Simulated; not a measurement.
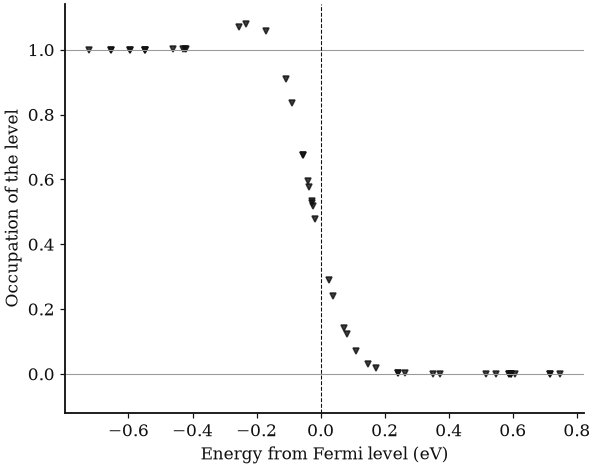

Occupations of the one-electron levels of the k mesh against their energy, from a run on Mn₃PdN, space group Pm-3m, 5 atoms in the cell, with the program.

Question: Name the smearing function and its width.

Answer: cold (Marzari-Vanderbilt) smearing with a width of 0.15 eV. The occupations overshoot 1 below the Fermi level (up to 1.08) but never turn negative, and they are not symmetric about it.

Cost: the run behind this (5 atoms in its input) needed 26 s on one thread of Arm Neoverse V2. The host was shared, so the time is rough. The program was a development build.
